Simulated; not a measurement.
# TiHg: response to strain, displacements and fields, part 3 of 4

The task, for TiHg: find the equilibrium cell, tighten the relaxation for response calculations, get the zone-centre modes and get the elastic tensor.

DFT LDA, scalar-relativistic, plane waves, PAW. The steps go on from the part before.

### 4 A stricter relaxation, with the smearing for a metal

Response runs need a geometry at rest under their own mesh and occupations; hence this stricter relaxation.

input.yaml

```yaml
crystal:
  lattice:
    - [2.9286546744, 0.0, 0.0]
    - [0.0, 2.9286546744, 0.0]
    - [0.0, 0.0, 4.0258925463]
  atoms:
    - { symbol: Ti, position: [0.5, 0.5, 0.5] }
    - { symbol: Hg, position: [0.0, 0.0, 0.0] }
basis:
  ecutwfc: 420
kpoints:
  mp_grid: { grid: [14, 14, 10] }
hamiltonian:
  xc: lda
scf:
  occupations: { method: fermi_dirac, width: 0.15 }
output:
  forces: true
  stress: true
  eigenvalues: true
relax:
  adjacent_minimum: "off"
  f_tol: 0.001
  max_steps: 60
  cell: { stress_tol: 0.01 }
```

The run is started by

```bash
dft run input.yaml --threads 1 --pin off --max-ram 2560MiB --backend cpu --events-out ev --progress --plain --runs-dir out
```

Standard output:

```text
Warning: RAYON_NUM_THREADS=1 ignored (pool sized by the plan → 1); use --threads N
Engine: dft, aarch64-unknown-linux-gnu
Pseudopotentials: kind: paw
Pseudopotential: Ti, paw, valence charge 12, recommended cutoff 420 eV (normal), Ti.paw
Pseudopotential: Hg, paw, valence charge 20, recommended cutoff 420 eV (normal), Hg.paw
Functional definition: SPW92
  exchange = slater_x
  correlation = pw_c
Crystal: 2 atoms, lattice volume = 34.530 Å³
Basis set: ecut = 420 eV, 657 PW (Γ)
Bands: 20, of which v1, the nominal top of the filled ones, is band 16 counted from 1 (15 counted from 0)
Symmetry: 16 space group operations
Space group: P4/mmm (ITA 123), of the structure as read, at distance tolerance 3.3e-5 Å
k-points: 216 of 1960
Non-local potential: Ti, projectors of the file, l = 0: 3, l = 1: 2, l = 2: 3, l = 3: 1
Non-local potential: Hg, projectors of the file, l = 0: 3, l = 1: 2, l = 2: 2, l = 3: 1
PAW form: soft (Blöchl's): semilocal exchange-correlation on the pseudo side does not see the compensation charge
PAW frozen core: Ti, regenerated for the run's functional, and the local potential with it (the file was generated under x = pbe(κ = 0.804, μ = 0.2195149727645171), c = pbe(β = 0.06672455060314922))
PAW frozen core: Hg, regenerated for the run's functional, and the local potential with it (the file was generated under x = pbe(κ = 0.804, μ = 0.2195149727645171), c = pbe(β = 0.06672455060314922))
PAW one-centre angular grid: Ti, 590 points (default); XC on 64 Gauss nodes
PAW one-centre angular grid: Hg, 590 points (default); XC on 64 Gauss nodes
Initial density: superposition of atomic densities (neutral atoms: chi_scale 0, normalization atom), corrected by the library's trained network
Initial wavefunctions: pseudopotential atomic-orbital guess
Functional: x = slater, c = lda
SCF iter   1: F=—  HF=-15973.183649 eV  |F-HF|=—  |Δ(HF+E_count)|=         —  Δρ=7.49e-3  dr2=1.28e-2  ethr=1.77e-3  ⟨swp⟩=4.4  Hψ=15952  notcnv=0
preconditioner: auto → Kerker (q_TF=auto, 2.694 Å⁻¹)  [metal: Δε(μ)=0.006 eV  Ē_g=7.725 eV  σ=0.150 eV  W_gap=0.01  n_scr=14 (ndim 8)  ℏωp=25.3 eV  f_vac=0.000  D(μ)=2.32/eV (n_scr^D=28)]
SCF iter   2: F=—  HF=-15973.181799 eV  |F-HF|=—  |Δ(HF+E_count)|=   1.85e-3  Δρ=3.02e-3  dr2=1.64e-3  ethr=3.99e-5  ⟨swp⟩=2.0  Hψ=6680  notcnv=0
SCF iter   3: F=—  HF=-15973.181506 eV  |F-HF|=—  |Δ(HF+E_count)|=   2.93e-4  Δρ=1.11e-3  dr2=3.19e-4  ethr=5.13e-6  ⟨swp⟩=2.1  Hψ=5689  notcnv=0
SCF iter   4: F=—  HF=-15973.181454 eV  |F-HF|=—  |Δ(HF+E_count)|=   5.13e-5  Δρ=2.70e-4  dr2=3.49e-5  ethr=9.98e-7  ⟨swp⟩=1.8  Hψ=4602  notcnv=0
SCF iter   5: F=—  HF=-15973.181448 eV  |F-HF|=—  |Δ(HF+E_count)|=   6.15e-6  Δρ=7.77e-5  dr2=2.62e-6  ethr=1.09e-7  ⟨swp⟩=2.0  Hψ=4874  notcnv=0
SCF iter   6: F=—  HF=-15973.181447 eV  |F-HF|=—  |Δ(HF+E_count)|=   6.94e-7  Δρ=2.29e-5  dr2=2.50e-7  ethr=8.20e-9  ⟨swp⟩=2.0  Hψ=5507  notcnv=0
SCF iter   7: F=-15973.181447 eV  HF=-15973.181447 eV  |F-HF|=3.74e-9  |Δ(HF+E_count)|=   4.24e-8  Δρ=5.54e-6  dr2=8.44e-9  ethr=3.13e-10  ⟨swp⟩=5.1  Hψ=16902  notcnv=0
SCF 1 converged in 7 iterations: F = -15973.181447 eV  dr2 = 8.44e-9
relax step   1: F+E_penalty+E_count = -15973.18144734 eV  Δ(F+E_penalty+E_count) = +0.000e0 eV  max|allowed force component| = 4.378e-29 eV/Å  Δτ_max = 0.0000 Å  P = +0.474 GPa  Ω = 34.530 Å³  (7 SCF iters, dr2 threshold 1.00e-7 eV, accepted)
Crystal: 2 atoms, lattice volume = 34.845 Å³
Initial density: handed on by an earlier stage of this run
Initial wavefunctions: those handed on with the density
iter 1 solved again at ethr=8.96e-6 eV; its pass at ethr=3.10e-3 eV (dr2=2.87e-3 eV) is discarded
SCF iter   1: F=—  HF=-15973.182202 eV  |F-HF|=—  |Δ(HF+E_count)|=         —  Δρ=1.81e-3  dr2=2.86e-3  ethr=8.96e-6  ⟨swp⟩=1.1  Hψ=21381  notcnv=0
preconditioner: auto → Kerker (q_TF=auto, 2.690 Å⁻¹)  [metal: Δε(μ)=0.007 eV  Ē_g=7.669 eV  σ=0.150 eV  W_gap=0.01  n_scr=14 (ndim 8)  ℏωp=25.2 eV  f_vac=0.000  D(μ)=2.35/eV (n_scr^D=28)]
SCF iter   2: F=—  HF=-15973.181712 eV  |F-HF|=—  |Δ(HF+E_count)|=   4.90e-4  Δρ=7.68e-4  dr2=5.34e-4  ethr=8.93e-6  ⟨swp⟩=1.8  Hψ=4627  notcnv=0
SCF iter   3: F=—  HF=-15973.181575 eV  |F-HF|=—  |Δ(HF+E_count)|=   1.37e-4  Δρ=3.55e-4  dr2=1.26e-4  ethr=1.67e-6  ⟨swp⟩=2.2  Hψ=5339  notcnv=0
SCF iter   4: F=—  HF=-15973.181538 eV  |F-HF|=—  |Δ(HF+E_count)|=   3.69e-5  Δρ=1.32e-4  dr2=7.86e-6  ethr=3.92e-7  ⟨swp⟩=2.0  Hψ=5292  notcnv=0
SCF iter   5: F=—  HF=-15973.181535 eV  |F-HF|=—  |Δ(HF+E_count)|=   2.72e-6  Δρ=3.66e-5  dr2=5.56e-7  ethr=2.46e-8  ⟨swp⟩=2.7  Hψ=7185  notcnv=0
SCF iter   6: F=-15973.181535 eV  HF=-15973.181535 eV  |F-HF|=2.53e-8  |Δ(HF+E_count)|=   1.10e-7  Δρ=1.12e-5  dr2=4.22e-8  ethr=6.25e-10  ⟨swp⟩=5.1  Hψ=17113  notcnv=0
SCF 2 converged in 6 iterations: F = -15973.181535 eV  dr2 = 4.22e-8
relax step   2: F+E_penalty+E_count = -15973.18153485 eV  Δ(F+E_penalty+E_count) = -8.751e-5 eV  max|allowed force component| = 3.155e-30 eV/Å  Δτ_max = 0.0000 Å  P = -0.717 GPa  Ω = 34.845 Å³  energy of the carried Pulay correction = -9.209e-5 eV  (6 SCF iters, dr2 threshold 2.00e-7 eV, accepted)
Crystal: 2 atoms, lattice volume = 34.687 Å³
iter 1 solved again at ethr=1.73e-6 eV; its pass at ethr=3.10e-3 eV (dr2=5.52e-4 eV) is discarded
SCF iter   1: F=—  HF=-15973.182111 eV  |F-HF|=—  |Δ(HF+E_count)|=         —  Δρ=8.32e-4  dr2=5.88e-4  ethr=1.73e-6  ⟨swp⟩=1.1  Hψ=17567  notcnv=0
preconditioner: auto → Kerker (q_TF=auto, 2.692 Å⁻¹)  [metal: Δε(μ)=0.006 eV  Ē_g=7.637 eV  σ=0.150 eV  W_gap=0.01  n_scr=14 (ndim 8)  ℏωp=25.2 eV  f_vac=0.000  D(μ)=2.33/eV (n_scr^D=28)]
SCF iter   2: F=—  HF=-15973.182010 eV  |F-HF|=—  |Δ(HF+E_count)|=   1.01e-4  Δρ=3.26e-4  dr2=8.72e-5  ethr=1.73e-6  ⟨swp⟩=1.9  Hψ=4725  notcnv=0
SCF iter   3: F=—  HF=-15973.181989 eV  |F-HF|=—  |Δ(HF+E_count)|=   2.09e-5  Δρ=1.57e-4  dr2=1.87e-5  ethr=2.72e-7  ⟨swp⟩=2.4  Hψ=5956  notcnv=0
SCF iter   4: F=—  HF=-15973.181984 eV  |F-HF|=—  |Δ(HF+E_count)|=   5.10e-6  Δρ=5.01e-5  dr2=1.19e-6  ethr=5.83e-8  ⟨swp⟩=2.1  Hψ=5301  notcnv=0
SCF iter   5: F=-15973.181983 eV  HF=-15973.181983 eV  |F-HF|=4.87e-8  |Δ(HF+E_count)|=   4.17e-7  Δρ=1.33e-5  dr2=9.16e-8  ethr=6.25e-10  ⟨swp⟩=5.2  Hψ=17380  notcnv=0
SCF 3 converged in 5 iterations: F = -15973.181983 eV  dr2 = 9.16e-8
relax step   3: F+E_penalty+E_count = -15973.18198310 eV  Δ(F+E_penalty+E_count) = -4.483e-4 eV  max|allowed force component| = 1.578e-30 eV/Å  Δτ_max = 0.0000 Å  P = -0.114 GPa  Ω = 34.687 Å³  energy of the carried Pulay correction = -4.582e-5 eV  (5 SCF iters, dr2 threshold 2.00e-7 eV, accepted)
Crystal: 2 atoms, lattice volume = 34.660 Å³
iter 1 solved again at ethr=7.17e-8 eV; its pass at ethr=3.10e-3 eV (dr2=2.30e-5 eV) is discarded
SCF iter   1: F=—  HF=-15973.182040 eV  |F-HF|=—  |Δ(HF+E_count)|=         —  Δρ=1.86e-4  dr2=1.72e-5  ethr=7.17e-8  ⟨swp⟩=2.0  Hψ=21091  notcnv=0
preconditioner: auto → Kerker (q_TF=auto, 2.692 Å⁻¹)  [metal: Δε(μ)=0.005 eV  Ē_g=7.656 eV  σ=0.150 eV  W_gap=0.01  n_scr=14 (ndim 8)  ℏωp=25.2 eV  f_vac=0.000  D(μ)=2.34/eV (n_scr^D=28)]
SCF iter   2: F=—  HF=-15973.182036 eV  |F-HF|=—  |Δ(HF+E_count)|=   3.73e-6  Δρ=7.74e-5  dr2=2.01e-6  ethr=5.38e-8  ⟨swp⟩=2.5  Hψ=6152  notcnv=0
SCF iter   3: F=—  HF=-15973.182035 eV  |F-HF|=—  |Δ(HF+E_count)|=   5.95e-7  Δρ=3.45e-5  dr2=4.08e-7  ethr=6.28e-9  ⟨swp⟩=2.7  Hψ=6968  notcnv=0
SCF iter   4: F=-15973.182035 eV  HF=-15973.182035 eV  |F-HF|=1.71e-8  |Δ(HF+E_count)|=   1.09e-7  Δρ=9.69e-6  dr2=2.79e-8  ethr=4.49e-10  ⟨swp⟩=4.1  Hψ=14005  notcnv=0
SCF 4 converged in 4 iterations: F = -15973.182035 eV  dr2 = 2.79e-8
relax step   4: F+E_penalty+E_count = -15973.18203520 eV  Δ(F+E_penalty+E_count) = -5.210e-5 eV  max|allowed force component| = 4.733e-30 eV/Å  Δτ_max = 0.0000 Å  P = -0.002 GPa  Ω = 34.660 Å³  energy of the carried Pulay correction = -3.790e-5 eV  (4 SCF iters, dr2 threshold 1.44e-7 eV, accepted)
Crystal: 2 atoms, lattice volume = 34.661 Å³
iter 1 solved again at ethr=3.43e-8 eV; its pass at ethr=3.10e-3 eV (dr2=1.10e-5 eV) is discarded
SCF iter   1: F=—  HF=-15973.182048 eV  |F-HF|=—  |Δ(HF+E_count)|=         —  Δρ=1.04e-4  dr2=4.76e-6  ethr=3.43e-8  ⟨swp⟩=2.0  Hψ=21093  notcnv=0
preconditioner: auto → Kerker (q_TF=auto, 2.692 Å⁻¹)  [metal: Δε(μ)=0.006 eV  Ē_g=7.659 eV  σ=0.150 eV  W_gap=0.01  n_scr=14 (ndim 8)  ℏωp=25.2 eV  f_vac=0.000  D(μ)=2.34/eV (n_scr^D=28)]
SCF iter   2: F=—  HF=-15973.182044 eV  |F-HF|=—  |Δ(HF+E_count)|=   3.27e-6  Δρ=5.66e-5  dr2=1.86e-6  ethr=1.49e-8  ⟨swp⟩=1.0  Hψ=4323  notcnv=0
SCF iter   3: F=—  HF=-15973.182044 eV  |F-HF|=—  |Δ(HF+E_count)|=   6.69e-7  Δρ=1.24e-5  dr2=1.25e-7  ethr=5.80e-9  ⟨swp⟩=2.1  Hψ=5205  notcnv=0
SCF iter   4: F=—  HF=-15973.182044 eV  |F-HF|=—  |Δ(HF+E_count)|=   5.32e-8  Δρ=4.98e-6  dr2=9.64e-9  ethr=3.91e-10  ⟨swp⟩=2.1  Hψ=5459  notcnv=0
SCF iter   5: F=-15973.182044 eV  HF=-15973.182044 eV  |F-HF|=2.33e-9  |Δ(HF+E_count)|=   1.70e-9  Δρ=2.95e-6  dr2=2.77e-9  ethr=2.66e-11  ⟨swp⟩=4.0  Hψ=13290  notcnv=0
SCF 5 converged in 5 iterations: F = -15973.182044 eV  dr2 = 2.77e-9
relax step   5: F+E_penalty+E_count = -15973.18204363 eV  Δ(F+E_penalty+E_count) = -8.433e-6 eV  max|allowed force component| = 3.826e-29 eV/Å  Δτ_max = 0.0000 Å  P = -0.000 GPa  Ω = 34.661 Å³  energy of the carried Pulay correction = -3.808e-5 eV  (5 SCF iters, dr2 threshold 8.51e-9 eV, accepted)
Initial wavefunctions: pseudopotential atomic-orbital guess (no wavefunctions were taken with the density)
iter 1 solved again at ethr=3.32e-9 eV; its pass at ethr=3.10e-3 eV (dr2=1.06e-6 eV) is discarded
SCF iter   1: F=—  HF=-15973.182086 eV  |F-HF|=—  |Δ(HF+E_count)|=         —  Δρ=1.55e-5  dr2=1.38e-8  ethr=3.32e-9  ⟨swp⟩=3.4  Hψ=29247  notcnv=0
preconditioner: auto → Kerker (q_TF=auto, 2.692 Å⁻¹)  [metal: Δε(μ)=0.005 eV  Ē_g=7.658 eV  σ=0.150 eV  W_gap=0.01  n_scr=14 (ndim 8)  ℏωp=25.2 eV  f_vac=0.000  D(μ)=2.34/eV (n_scr^D=28)]
SCF iter   2: F=—  HF=-15973.182086 eV  |F-HF|=—  |Δ(HF+E_count)|=   1.79e-8  Δρ=8.11e-6  dr2=4.33e-9  ethr=4.31e-11  ⟨swp⟩=2.0  Hψ=6747  notcnv=0
SCF iter   3: F=—  HF=-15973.182086 eV  |F-HF|=—  |Δ(HF+E_count)|=   1.72e-9  Δρ=2.82e-6  dr2=4.84e-10  ethr=1.35e-11  ⟨swp⟩=1.4  Hψ=4429  notcnv=0
SCF iter   4: F=—  HF=-15973.182086 eV  |F-HF|=—  |Δ(HF+E_count)|=  1.98e-10  Δρ=2.47e-7  dr2=1.75e-11  ethr=1.51e-12  ⟨swp⟩=2.5  Hψ=7780  notcnv=0
SCF iter   5: F=—  HF=-15973.182086 eV  |F-HF|=—  |Δ(HF+E_count)|=  1.82e-12  Δρ=8.69e-8  dr2=3.00e-12  ethr=5.46e-14 (applied; sched 1.00e-12)  ⟨swp⟩=1.0  Hψ=4344  notcnv=0
SCF iter   6: F=-15973.182086 eV  HF=-15973.182086 eV  |F-HF|=3.64e-12  |Δ(HF+E_count)|=  3.64e-12  Δρ=2.98e-8  dr2=5.11e-13  ethr=1.00e-12  ⟨swp⟩=4.4  Hψ=14716  notcnv=0
SCF 6 converged in 6 iterations: F = -15973.182086 eV  dr2 = 5.11e-13
relax step   6: F+E_penalty+E_count = -15973.18208614 eV  Δ(F+E_penalty+E_count) = -4.251e-5 eV  max|allowed force component| = 3.905e-29 eV/Å  Δτ_max = 0.0000 Å  P = +0.001 GPa  Ω = 34.661 Å³  stress off target by 4.68e-3 GPa  SCF on the basis re-selected at this cell (its energy is not comparable with the rows above)  (6 SCF iters)
basis re-selected at this cell: Δ(F+E_penalty+E_count) = -4.251e-5 eV, ΔP = +0.001 GPa vs the last step (what re-selecting the basis moved, of the pressure what is left beyond the Pulay correction that the steps carried, after the strain that the cell walked since its last selection, with what the two solves' SCF thresholds leave and, on support functions, any second-order correction that the steps lacked; it is no measure of the basis error at this ecutwfc). This SCF's stress stands 4.68e-3 GPa from its target on what of the cell is left free (relax.cell.stress_tol is 1.00e-2 GPa) and its largest allowed force component is 3.90e-29 eV/Å (relax.f_tol is 1.00e-3 eV/Å): within both
SCF converged after 6 iterations
Free energy (F): -15973.182086 eV
Harris-Foulkes:  -15973.182086 eV  (|F-HF|=3.64e-12)
Internal energy: -15973.012753 eV  (E = F + TS)
E sigma→0 (E₀):  -15973.097420 eV
Entropy (-TS):   -0.169333 eV (-84.666 meV/atom)
Fermi energy:    17.384435 eV
--- Per-component energies (eV) ---
  E_band       = -461.882484
  E_kinetic    = 878.959833
  E_local      = -3027.761758  (includes V_loc(G=0)·N_el)
  E_nonlocal   = 89.636433
  E_hartree    = 1300.131125
  E_xc         = -318.283556
  E_vxc        = -387.133082  (∫ρ·V_xc dr)
  E_paw        = -10652.101212  (= ΣΔE_a)
  E_vpaw       = -615.847122  (= ΣTr[D̂ρ^β])
  E_aug_tail   = 0.000959  (compensation charges beyond the density's cutoff)
  E_ewald      = -4244.496619
  E_core_change = 0.902043  (= ΣΔE_core)
  E_smearing   = -0.169333  (= −TS)
  E_closure    = -0.000000  (closes the sum)
  Σ components = -15973.182086   (vs F -15973.182086, Δ=0.00e0)
--- Forces (eV/Å), atoms counted from 1 ---
  atom   1  Ti     0.00000000     0.00000000     0.00000000
  atom   2  Hg    -0.00000000    -0.00000000     0.00000000
  max |Σ_I F_I| component: 7.34e-29 eV/Å
--- Stress (GPa, compression-positive) ---
        0.004573       0.000000       0.000000
        0.000000       0.004573       0.000000
        0.000000       0.000000      -0.004682
  P = ⅓ Tr σ = 0.0015 GPa (0.015 kbar)
--- Band table (eV; the first three rows and the last of 216) ---
  k-point 0: bands = ["-98.3681", "-46.6366", "-46.6101", "-46.6101", "-38.9895", "-15.6904", "-15.3285", "-15.3285", "7.5551", "8.4793", "9.0492", "10.2570", "10.2570", "10.8119", "16.8503", "17.0543", "18.5069", "19.4930", "19.4930", "20.0339"]
  k-point 1: bands = ["-98.3681", "-46.6367", "-46.6101", "-46.6101", "-38.9893", "-15.6928", "-15.3286", "-15.3286", "7.6274", "8.4866", "9.1184", "10.2628", "10.2628", "10.8137", "16.6594", "16.8191", "18.3839", "19.3998", "19.3998", "20.0265"]
  k-point 2: bands = ["-98.3681", "-46.6370", "-46.6101", "-46.6101", "-38.9888", "-15.6990", "-15.3288", "-15.3288", "7.8147", "8.5060", "9.3414", "10.2781", "10.2781", "10.8185", "15.6193", "16.7381", "18.2297", "19.1733", "19.1733", "20.0072"]
  k-point 215: bands = ["-98.3645", "-46.6667", "-46.6667", "-46.6270", "-38.9147", "-15.6332", "-15.6210", "-15.6210", "8.6847", "9.3183", "9.3183", "10.5686", "11.6151", "15.1068", "15.5414", "15.5414", "18.9216", "19.0357", "20.8504", "23.3343"]
--- Relaxed structure (5 steps of the walk, 5 accepted, 1 SCFs on fresh bases) ---
  F+E_penalty+E_count = -15973.18208614 eV   max|allowed force component| = 3.905e-29 eV/Å   (the final SCF, on the basis selected at the relaxed cell)
  cell:  # Å, volume = 34.6608 Å³
    - [2.942420369096158, -1.0825696113178337e-35, 0.0]
    - [-1.0825696113178337e-35, 2.942420369096158, 0.0]
    - [0.0, 0.0, 4.003398585999763]
  atoms:
    - { symbol: Ti, position: [0.49999999999999994, 0.49999999999999994, 0.49999999999999994] }
    - { symbol: Hg, position: [-4.110099513486096e-36, -4.623861952671858e-36, 0.0] }
```

Run time: 77 s. Hardware: 1 thread of Arm Neoverse N1, shared host; peak memory 0.46 GiB.

Step by step:

| step | energy from step 1 (eV/cell) | largest force component (eV/Å) | pressure (GPa) | volume (Å³) |
| --- | --- | --- | --- | --- |
| 1 | 0.0000 | 0.0000 | 0.47 | 34.53 |
| 2 | -0.0001 | 0.0000 | -0.72 | 34.84 |
| 3 | -0.0005 | 0.0000 | -0.11 | 34.69 |
| 4 | -0.0006 | 0.0000 | 0.00 | 34.66 |
| 5 | -0.0006 | 0.0000 | 0.00 | 34.66 |
| 6 | -0.0006 | 0.0000 | 0.00 | 34.66 |

Step 1 is the start. Step 6 repeats the geometry before it on a plane-wave basis chosen anew for that cell, so its energy need not be comparable with the rows above.

|  | before | after | change |
| --- | --- | --- | --- |
| a (Å) | 2.929 | 2.942 | +0.5 % |
| b (Å) | 2.929 | 2.942 | +0.5 % |
| c (Å) | 4.026 | 4.003 | -0.6 % |
| volume (Å³/atom) | 17.27 | 17.33 | +0.4 % |
| shortest distance (Å) | 2.888 | 2.887 | 0.0 % |
| space group (0.01 Å) | P4/mmm | P4/mmm | same |

The run keeps the 16 symmetry operations of the start, so it could not have lowered the symmetry.

### 5 Phonons at the zone centre

input.yaml

```yaml
crystal:
  lattice:
    - [2.9424203691, 0.0, 0.0]
    - [0.0, 2.9424203691, 0.0]
    - [0.0, 0.0, 4.003398586]
  atoms:
    - { symbol: Ti, position: [0.5, 0.5, 0.5] }
    - { symbol: Hg, position: [0.0, 0.0, 0.0] }
basis:
  ecutwfc: 420
kpoints:
  mp_grid: { grid: [14, 14, 10] }
hamiltonian:
  xc: lda
scf:
  occupations: { method: fermi_dirac, width: 0.15 }
output:
  eigenvalues: true
phonons:
  method: dfpt
  eigenvectors: true
```

The run is started by

```bash
dft run input.yaml --threads 1 --pin off --max-ram 2560MiB --backend cpu --events-out ev --progress --plain --runs-dir out
```

Standard output, shortened:

```text
Warning: RAYON_NUM_THREADS=1 ignored (pool sized by the plan → 1); use --threads N
zone centre: on kpoints.mp_grid the ground state, and the responses unless they are solved on pairs of k-points, stand on 384 of the mesh's 1960 k-points, reduced under 8 symmetry operations, with k and −k counted as one. Each operation leaves every solved displacement unchanged or reverses it
[...]
[... 1 set-up line as earlier in the session ...]
[...]
--- Phonons (Γ-DFPT): 4 representative perturbations + reference, on 384 of 1960 k-points (Σ response iterations 12) ---
  k mesh reduced under 8 symmetry operations, with k and −k counted as one. Each operation leaves every solved displacement unchanged or reverses it
  ASR residual: 6.065e-3 → 0.000e0 eV/Å²; symmetrization residual: 2.814e-6 eV/Å²
  ASR residual per site (eV/Å²): 6.06e-3 2.83e-4
  Γ frequencies (cm⁻¹): 0.00 0.00 0.00 154.38 154.38 206.93
  non-analytic LO–TO correction: not included (Born effective charges unavailable; polar crystals: no LO–TO splitting at Γ)
```

It took 3.1 min on 1 thread of Arm Neoverse N1, shared host; peak memory 1.1 GiB.

Optical levels at the zone centre, without the three acoustic modes (i: imaginary):

```tsv
cm⁻¹	THz	modes
154	4.63	2
207	6.20	1
```

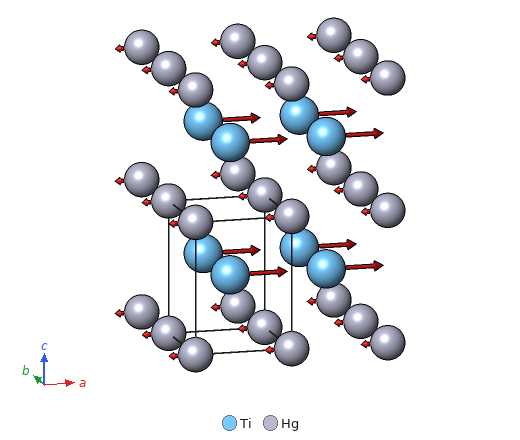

Displacements in the lowest optical mode (154 cm⁻¹), as red arrows in proportion to each atom's move. It is one member of a degenerate level, so its direction within the level is arbitrary.

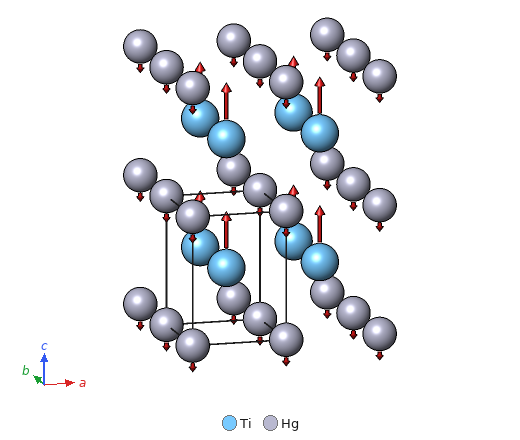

Displacements in the highest mode (207 cm⁻¹), as red arrows in proportion to each atom's move.

(Continued in part 4 of 4.)
